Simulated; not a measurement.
**Single-point calculation of Ta₂O₅**

The run: single-point calculation of Ta₂O₅ (14 atoms in the cell). Method and program: DFT, PBE, plane waves, PAW, Ueff = 4 eV on Ta d, no spin polarisation.

The structure derives from a Materials Project entry. Figures and captions count atoms from 1; the log counts them from 0 in places.

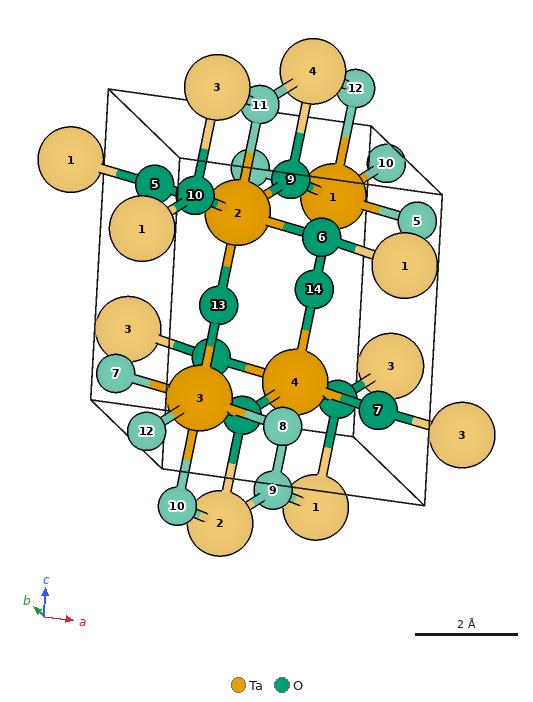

The structure (ball-and-stick view of the cell of the calculation, seen slightly off an axis; neighbours outside the cell are drawn fainter; atoms are numbered from 1 in the order of the input). Near neighbours in the crystal (not all of them lie inside the picture): Ta has 6 O at 1.91 to 2.23 Å; O has 2 Ta at 1.91 to 1.94 Å; O has 3 Ta at 2.00 to 2.23 Å.

### Input file
```yaml
crystal:
  lattice:
    - [3.8661052618, -3.886039862, -0.0287687454]
    - [3.8661052618, 3.886039862, -0.0287687454]
    - [-1.8795326455, 0.0, 6.5842558122]
  atoms:
    - { symbol: Ta, position: [0.8228338677, 0.8228338677, 0.7910621708] }
    - { symbol: Ta, position: [0.3228338677, 0.3228338677, 0.7910621708] }
    - { symbol: Ta, position: [0.1771661323, 0.1771661323, 0.2089378292] }
    - { symbol: Ta, position: [0.6771661323, 0.6771661323, 0.2089378292] }
    - { symbol: O, position: [0.0743929268, 0.5743929268, 0.7966878084] }
    - { symbol: O, position: [0.5743929268, 0.0743929268, 0.7966878084] }
    - { symbol: O, position: [0.9256070732, 0.4256070732, 0.2033121916] }
    - { symbol: O, position: [0.4256070732, 0.9256070732, 0.2033121916] }
    - { symbol: O, position: [0.5925830456, 0.5925830456, 0.8700055378] }
    - { symbol: O, position: [0.0925830456, 0.0925830456, 0.8700055378] }
    - { symbol: O, position: [0.4074169544, 0.4074169544, 0.1299944622] }
    - { symbol: O, position: [0.9074169544, 0.9074169544, 0.1299944622] }
    - { symbol: O, position: [0.25, 0.25, 0.5] }
    - { symbol: O, position: [0.75, 0.75, 0.5] }
basis:
  ecutwfc: 420
kpoints:
  mp_grid: { grid: [6, 6, 4] }
hamiltonian:
  xc: pbe
  hubbard: { sites: [{ species: Ta, l: d, u_eff: 4.0 }], double_counting: amf }
scf:
  occupations: { method: gaussian, width: 0.02 }
output:
  forces: true
  eigenvalues: true
  stress: true
```

Command:
```bash
dft run input.yaml --threads 2 --pin off --max-ram 5120MiB --backend cpu --events-out ev --progress --plain --runs-dir out
```

### Output
```
Ta: projections on atomic orbitals take those of the free atom [Kr 4d10 4f14] 5s2 5p6 5d3 6s2, of charge +0.00 (hamiltonian.pseudopotentials.projection_atoms); the dataset's partial waves leave at most 6.0e-5 of an orbital's norm unspanned inside its sphere
O: projections on atomic orbitals take those of the free atom [He] 2s2 2p4, of charge +0.00 (hamiltonian.pseudopotentials.projection_atoms); the dataset's partial waves leave at most 1.9e-8 of an orbital's norm unspanned inside its sphere
Engine: dft, x86_64-unknown-linux-gnu
Pseudopotentials: kind: paw
Pseudopotential: Ta, paw, valence charge 13, recommended cutoff 420 eV (normal), Ta.paw
Pseudopotential: O, paw, valence charge 6, recommended cutoff 420 eV (normal), O.paw
Functional definition: PBE
  parameter kappa = 0.804
  parameter beta = 0.06672455060314922
  exchange = pbe_x(kappa = kappa, mu = beta*pi^2/3)
  correlation = pbe_c(beta = beta)
Crystal: 14 atoms, lattice volume = 197.421 Å³
Basis set: ecut = 420 eV, 3843 PW (Γ), exchange–correlation on 80×80×96 points (8 copies of the dense FFT grid, shifted against one another)
Bands: 70, of which v1, the nominal top of the filled ones, is band 56 counted from 1 (55 counted from 0)
Symmetry: 8 space group operations
Space group: P2/m (ITA 10), of the structure as read, at distance tolerance 5.8e-5 Å
k-points: 47 of 144
Non-local potential: Ta, projectors of the file, l = 0: 3, l = 1: 2, l = 2: 2, l = 3: 1
Non-local potential: O, projectors of the file, l = 0: 2, l = 1: 2, l = 2: 1
PAW form: soft (Blöchl's): semilocal exchange-correlation on the pseudo side does not see the compensation charge
PAW one-centre angular grid: Ta, 590 points (default); XC on 64 Gauss nodes
PAW one-centre angular grid: O, 110 points (default); XC on 64 Gauss nodes
Initial density: superposition of atomic densities (chi_scale 0.1, normalization cell, long waves of neutral atoms under a Hubbard term (reshape's long-wave potential 0.02 eV rms, cloud 2.36 Å wide))
Initial wavefunctions: pseudopotential atomic-orbital guess
Functional: x = pbe(κ = 0.804, μ = 0.2195149727645171), c = pbe(β = 0.06672455060314922)
SCF iter   1: F=—  HF=-45420.395575 eV  |F-HF|=—  |Δ(HF+E_count)|=         —  Δρ=7.19e-2  dr2=9.55e0  ethr=3.10e-3  ⟨swp⟩=5.8  Hψ=12420  notcnv=0  defer=94
preconditioner: auto → Resta (q_TF=auto, 2.482 Å⁻¹)  ε∞=5.0  [insulator: Δε(μ)=2.913 eV  Ē_g=11.750 eV  σ=0.020 eV  W_gap=1.00  n_scr=46 (ndim 8)  ℏωp=23.6 eV  f_vac=0.088  D(μ)=0.00/eV (n_scr^D=0)  ε∞_Penn≈5.0]
SCF iter   2: F=—  HF=-45418.736641 eV  |F-HF|=—  |Δ(HF+E_count)|=    1.66e0  Δρ=3.87e-2  dr2=1.83e0  ethr=3.10e-3  ⟨swp⟩=2.0  Hψ=5901  notcnv=0  defer=422
SCF iter   3: F=—  HF=-45418.570007 eV  |F-HF|=—  |Δ(HF+E_count)|=   1.67e-1  Δρ=1.83e-2  dr2=6.42e-1  ethr=1.63e-3  ⟨swp⟩=2.0  Hψ=4426  notcnv=0  defer=422
SCF iter   4: F=—  HF=-45418.520670 eV  |F-HF|=—  |Δ(HF+E_count)|=   4.93e-2  Δρ=4.42e-3  dr2=4.78e-2  ethr=5.73e-4  ⟨swp⟩=2.0  Hψ=5277  notcnv=0  defer=421
SCF iter   5: F=—  HF=-45418.533626 eV  |F-HF|=—  |Δ(HF+E_count)|=   1.30e-2  Δρ=3.10e-3  dr2=1.99e-2  ethr=4.27e-5  ⟨swp⟩=2.0  Hψ=5150  notcnv=0  defer=421
SCF iter   6: F=—  HF=-45418.539374 eV  |F-HF|=—  |Δ(HF+E_count)|=   5.75e-3  Δρ=6.55e-4  dr2=1.69e-3  ethr=1.78e-5  ⟨swp⟩=2.0  Hψ=4506  notcnv=0  defer=421
SCF iter   7: F=—  HF=-45418.542280 eV  |F-HF|=—  |Δ(HF+E_count)|=   2.91e-3  Δρ=1.51e-4  dr2=7.56e-5  ethr=1.51e-6  ⟨swp⟩=2.0  Hψ=4497  notcnv=0  defer=421
SCF iter   8: F=—  HF=-45418.542611 eV  |F-HF|=—  |Δ(HF+E_count)|=   3.31e-4  Δρ=3.62e-5  dr2=3.11e-6  ethr=6.75e-8  ⟨swp⟩=2.1  Hψ=4824  notcnv=0  defer=421
SCF iter   9: F=—  HF=-45418.542620 eV  |F-HF|=—  |Δ(HF+E_count)|=   8.90e-6  Δρ=3.81e-5  dr2=2.42e-6  ethr=2.78e-9  ⟨swp⟩=2.4  Hψ=4757  notcnv=0  defer=421
SCF iter  10: F=—  HF=-45418.542620 eV  |F-HF|=—  |Δ(HF+E_count)|=   3.03e-7  Δρ=9.29e-6  dr2=1.88e-7  ethr=2.16e-9  ⟨swp⟩=2.0  Hψ=4643  notcnv=0  defer=421
SCF iter  11: F=-45418.542620 eV  HF=-45418.542620 eV  |F-HF|=1.75e-10  |Δ(HF+E_count)|=   1.53e-7  Δρ=3.04e-6  dr2=2.22e-8  ethr=8.93e-11  ⟨swp⟩=12.1  Hψ=14528  notcnv=0
SCF 1 converged in 11 iterations: F = -45418.542620 eV  dr2 = 2.22e-8
  greatest PAW one-centre occupation: 0.999 electrons in one spin orbital (limit 2), on the Ta atom at site 3 (counted from 0), in its partial waves of l = 0
```

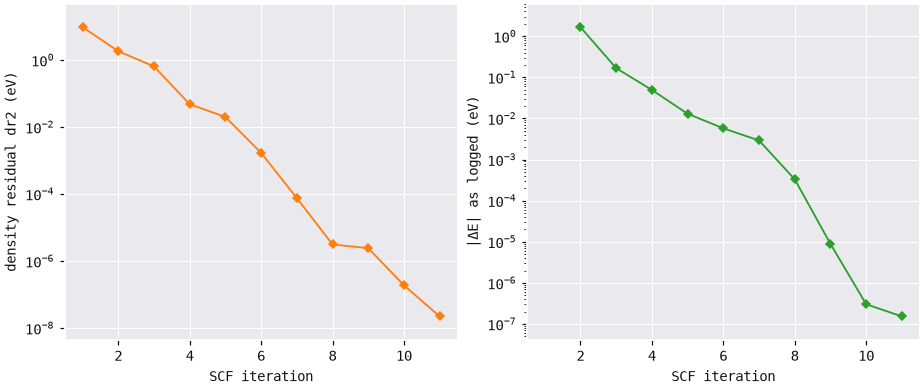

Convergence of the self-consistent field: density residual dr2 and size of the energy change against the SCF iteration. The residual falls at every step.

```
SCF converged after 11 iterations
Free energy (F): -45418.542620 eV
Harris-Foulkes:  -45418.542620 eV  (|F-HF|=1.75e-10)
Internal energy: -45418.542620 eV  (E = F + TS)
E sigma→0 (E₀):  -45418.542620 eV
Fermi energy:    7.986547 eV
--- Per-component energies (eV) ---
  E_band       = -1119.787709
  E_kinetic    = 3196.803809
  E_local      = -8883.021009  (includes V_loc(G=0)·N_el)
  E_nonlocal   = 536.106047
  E_hartree    = 3294.067445
  E_xc         = -1604.178083
  E_vxc        = -1747.166927  (∫ρ·V_xc dr)
  E_hubbard    = -0.154612  (on-site DFT+U / exact-exchange correction)
  E_vhub       = -0.309222  (the Hubbard potential's part of the band-sum identity)
  E_paw        = -35168.576822  (= ΣΔE_a)
  E_vpaw       = -810.357562  (= ΣTr[D̂ρ^β])
  E_aug_tail   = 0.024787  (compensation charges beyond the density's cutoff)
  E_ewald      = -6789.614182
  E_smearing   = -0.000000  (= −TS)
  E_closure    = -0.000000  (closes the sum)
  Σ components = -45418.542620   (vs F -45418.542620, Δ=0.00e0)
DFT+U double counting: amf (around mean field; hamiltonian.hubbard.double_counting)
--- Forces (eV/Å), atoms counted from 1 ---
  atom   1  Ta     0.00027340     0.00000000     0.01865751
  atom   2  Ta     0.00027340     0.00000000     0.01865751
  atom   3  Ta    -0.00027340    -0.00000000    -0.01865751
  atom   4  Ta    -0.00027340    -0.00000000    -0.01865751
  atom   5  O      0.00002377     0.00000000     0.00038067
  atom   6  O      0.00002377     0.00000000     0.00038067
  atom   7  O     -0.00002377     0.00000000    -0.00038067
  atom   8  O     -0.00002377     0.00000000    -0.00038067
  atom   9  O      0.00016641     0.00000000     0.02950240
  atom  10  O      0.00016641     0.00000000     0.02950240
  atom  11  O     -0.00016641    -0.00000000    -0.02950240
  atom  12  O     -0.00016641    -0.00000000    -0.02950240
  atom  13  O      0.00000000     0.00000000     0.00000000
  atom  14  O      0.00000000     0.00000000     0.00000000
  max |Σ_I F_I| component: 3.47e-18 eV/Å
--- Stress (GPa, compression-positive) ---
        0.391922       0.000000      -0.018340
        0.000000      -0.360919      -0.000000
       -0.018340      -0.000000      -0.309078
  P = ⅓ Tr σ = -0.0927 GPa (-0.927 kbar)
--- Band table (eV; the first three rows and the last of 47) ---
  k-point 0: bands = ["-61.0191", "-61.0143", "-61.0137", "-61.0127", "-27.7706", "-27.7523", "-27.7246", "-27.6070", "-27.6000", "-27.5638", "-27.5472", "-27.5467", "-27.5085", "-27.5051", "-27.4092", "-27.3907", "-11.5184", "-10.7644", "-10.4866", "-10.1766", "-10.1152", "-10.1096", "-10.0964", "-9.8497", "-8.6871", "-8.6737", "1.0116", "1.1542", "1.2502", "1.2767", "1.8187", "1.8344", "1.9067", "2.0326", "2.0647", "2.1404", "3.1046", "3.3038", "3.4890", "3.7162", "3.8042", "4.3228", "4.4362", "4.4583", "4.7546", "4.9228", "5.1128", "5.4135", "5.8383", "5.9286", "6.0608", "6.2292", "6.2469", "6.2642", "6.7398", "6.8466", "9.1610", "9.5381", "9.6787", "10.2345", "11.2048", "11.2814", "11.9440", "12.1138", "12.3730", "12.7953", "12.9558", "13.2129", "13.4715", "13.5911"]
  k-point 1: bands = ["-61.0189", "-61.0143", "-61.0136", "-61.0125", "-27.7537", "-27.7430", "-27.7226", "-27.6088", "-27.6015", "-27.5764", "-27.5628", "-27.5452", "-27.5085", "-27.5051", "-27.4078", "-27.3921", "-11.4419", "-10.7685", "-10.4876", "-10.2692", "-10.1631", "-10.1129", "-10.0259", "-9.8509", "-8.6873", "-8.6736", "1.0369", "1.1443", "1.1789", "1.2590", "1.2606", "1.8295", "1.9788", "2.0110", "2.1683", "2.7676", "2.9375", "3.0923", "3.7692", "4.0136", "4.1675", "4.2698", "4.2736", "4.4471", "4.5595", "4.6651", "5.1596", "5.5231", "5.8997", "5.9311", "5.9604", "6.1381", "6.2091", "6.2339", "6.7573", "6.8363", "9.1423", "9.5595", "9.6622", "10.3471", "11.2320", "11.3054", "11.8604", "12.3797", "12.5842", "12.7259", "12.8957", "13.1700", "13.3193", "13.4196"]
  k-point 2: bands = ["-61.0188", "-61.0142", "-61.0137", "-61.0124", "-27.7518", "-27.7252", "-27.6979", "-27.6231", "-27.6072", "-27.6030", "-27.5636", "-27.5437", "-27.5085", "-27.5051", "-27.4060", "-27.3938", "-11.3519", "-10.7753", "-10.4871", "-10.3763", "-10.1607", "-10.1150", "-10.0075", "-9.8493", "-8.6874", "-8.6734", "0.9311", "1.0127", "1.1538", "1.2501", "1.2763", "1.8184", "1.9038", "2.0320", "2.1392", "3.1069", "3.3020", "3.3106", "3.4911", "3.8358", "4.0168", "4.2050", "4.3514", "4.4370", "4.4375", "4.9223", "5.2120", "5.6921", "5.7973", "5.9401", "6.0172", "6.0350", "6.0973", "6.2438", "6.7395", "6.8477", "9.1254", "9.5792", "9.6489", "10.2334", "11.1787", "11.4025", "11.9449", "12.3720", "12.5138", "12.6623", "12.9559", "13.2134", "13.4726", "13.5914"]
  k-point 46: bands = ["-61.0192", "-61.0148", "-61.0145", "-61.0119", "-27.7571", "-27.7304", "-27.6930", "-27.6185", "-27.6119", "-27.5982", "-27.5681", "-27.5392", "-27.5185", "-27.5044", "-27.3973", "-27.3943", "-11.2519", "-10.7382", "-10.5860", "-10.2574", "-10.2339", "-10.1032", "-10.0544", "-9.8736", "-8.7683", "-8.6572", "0.9620", "1.0125", "1.1504", "1.1885", "1.2262", "1.7866", "1.9874", "2.8128", "2.8759", "3.1311", "3.3782", "3.5594", "3.7612", "3.8292", "4.0657", "4.1745", "4.3692", "4.4673", "4.5452", "4.6505", "4.7210", "5.1372", "5.2504", "5.4237", "5.5594", "5.6215", "5.6918", "5.9382", "6.1225", "6.5525", "9.4163", "10.1569", "10.8346", "11.1711", "11.4532", "11.7346", "11.8637", "12.2571", "12.2971", "12.4971", "12.7089", "12.8208", "13.3352", "13.4877"]
Occupation matrices written to [file]
```

### Results in brief

| quantity | value |
| --- | --- |
| outcome | converged |
| space group (tolerance 0.01 Å) | Cmmm (65) |
| electrons treated | 112 |
| free energy | −45418.5426 eV |
| Fermi energy | 7.987 eV |
| gap on the k-point mesh | 2.28 eV |
| pressure | −0.09 GPa |
| largest force (length of the vector) | 0.030 eV/Å |
| hardware | 2 threads of Intel Xeon @ 2.50GHz (Skylake/Cascade Lake), 189 GiB of memory available, shared host |
| wall time | 52 s (CPU time 100 s) |
| peak memory | 1.2 GiB |

### Remarks

Settings chosen away from the usual ones: hamiltonian.hubbard set to {"sites": [{"species": "Ta", "l": "d", "u_eff": 4.0}], "double_counting": "amf"}. Spin–orbit coupling is left out, which matters for Ta.
